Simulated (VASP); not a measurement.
# Sr₂CuP₂O₈: which moments are parallel?

Sr₂CuP₂O₈, monoclinic, space group C2/m (No. 12). Collinear spins, PBE+U in VASP. Arrows show the moments; their direction in space is only a way to draw them. Other atoms are drawn small. Thin lines mark a cell that repeats in the calculation.

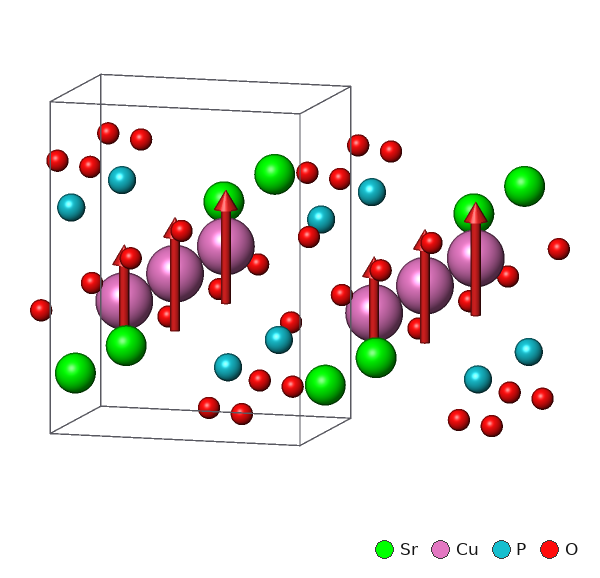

The Cu atoms carry 0.73 μB each, as VASP attributes them to the atoms. The cell that ran holds one such atom, so the moments of all Cu atoms are parallel by construction. One run doesn't tell whether another order has a lower energy.

Cost of the run (VASP, SCF, PBE+U, spin-polarised, Sr2CuP2O8, 13 atoms, k-mesh 6×6×4, cutoff 480 eV): 3.7 min of wall time on 4 MPI ranks of Intel Xeon Platinum 8488C (Sapphire Rapids), shared host.
